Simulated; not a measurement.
# Zn_i in Li₂ZnCl₄ by PBEsol and r²SCAN

A Zn interstitial, placed in a void with 6 neighbours (Zn_i) in Li₂ZnCl₄ (Fd3̄m), in a supercell of 56 atoms, run with PBEsol and with r²SCAN, both on PBEsol geometries, the first with 2 × 2 × 2 k-points, the second with 1 × 1 × 1 k-points. Chemical potentials are those of the pure elements in each functional. For Zn this is the Zn-rich limit, where the defect costs the least; other conditions shift all charge states alike. Each panel has its own valence edge at zero. The table lists the levels that lie inside the gap in both.

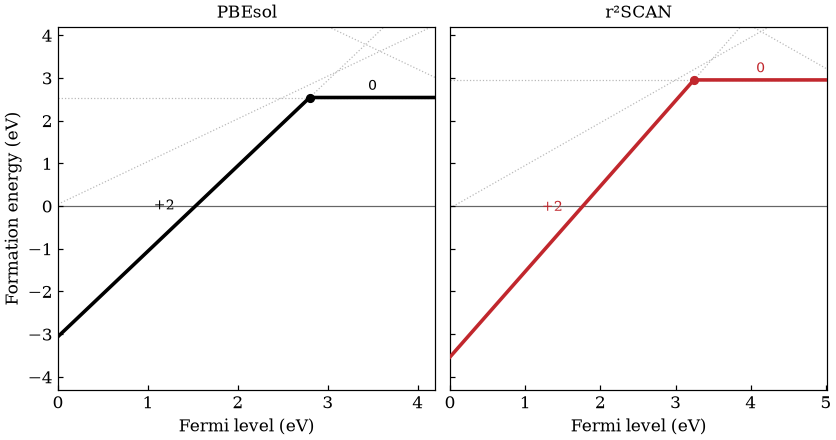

```
level above the valence edge (eV)  PBEsol  r²SCAN
                          ε(+2/0)    2.80    3.24
                              gap    4.20    5.02
```

The gap opens from 4.20 eV in PBEsol to 5.02 eV in r²SCAN. Through the gap the lowest state goes +2 → 0 in both. ε(+2/0) moves up by 0.44 eV, counted from each one's valence edge. Under these conditions the neutral defect costs 2.54 eV in PBEsol and 2.95 eV in r²SCAN. The k-points differ too, so differences of a tenth of an eV needn't come from the functional. Charge states from +2 to −1 were run. Only this site was run; in some charge states another one may be lower. Where a line runs below zero the crystal would take up the defect until the Fermi level has moved. Dotted lines continue the other charge states. Whether Li₂ZnCl₄ takes this structure at room conditions isn't tested here.

Unless a measurement is named, the values are calculated.

Wall times in the study that this comes from, which may hold more runs than are used here, all on 4 threads of Arm Neoverse N1, shared host:

| run | level | formula | atoms | charge | k-mesh | cutoff | runs | wall time |
| --- | --- | --- | --- | --- | --- | --- | --- | --- |
| relaxation of atoms | PBEsol, spin-polarised | Li16Zn9Cl32 | 57 | -1 to +1 | 1×1×1 | 420 eV | 2 | 5.9 to 17 min each |
| relaxation of atoms | PBEsol | Li16Zn9Cl32 | 57 | 0 to +2 | 1×1×1 | 420 eV | 2 | 2.6 to 4.4 min each |
| relaxation of atoms | PBEsol | Li2ZnCl4 | 56 | 0 | 1×1×1 | 420 eV | 1 | 26 s |
| SCF and bands | PBEsol | Li2ZnCl4 | 14 | 0 | 5×5×5 | 420 eV | 2 | 25 s each |
| SCF and fields at the nuclei, from a saved state | PBEsol, spin-polarised | Li16Zn9Cl32 | 57 | -1 to +1 | 2×2×2 | 420 eV | 2 | 6.1 to 6.3 min each |
| SCF, from a saved state | PBEsol | Li16Zn9Cl32 | 57 | 0 to +2 | 2×2×2 | 420 eV | 5 | 2.3 to 2.6 min each |
| SCF | PBEsol | Li2ZnCl4 | 56 | 0 | 2×2×2 | 420 eV | 1 | 23 s |
| place-levels (post-processing) | PBEsol | Li16Zn9Cl32 | 57 | 0 | – | – | 1 | 0.76 s |
| SCF and fields at the nuclei | r2SCAN, spin-polarised | Li16Zn9Cl32 | 57 | -1 to +1 | 1×1×1 | 500 eV | 2 | 3.2 to 3.7 min each |
| SCF | r2SCAN | Li16Zn9Cl32 | 57 | 0 to +2 | 1×1×1 | 500 eV | 2 | 70 to 74 s each |
| SCF | r2SCAN | Li2ZnCl4 | 56 | 0 | 1×1×1 | 500 eV | 1 | 38 s |
| SCF and bands | r2SCAN | Li2ZnCl4 | 14 | 0 | 5×5×5 | 500 eV | 1 | 40 s |
| place-levels (post-processing) | r2SCAN | Li16Zn9Cl32 | 57 | 0 | – | – | 1 | 0.46 s |

Each time is that of one step. Some steps read the files of earlier runs, which need not all be listed here.
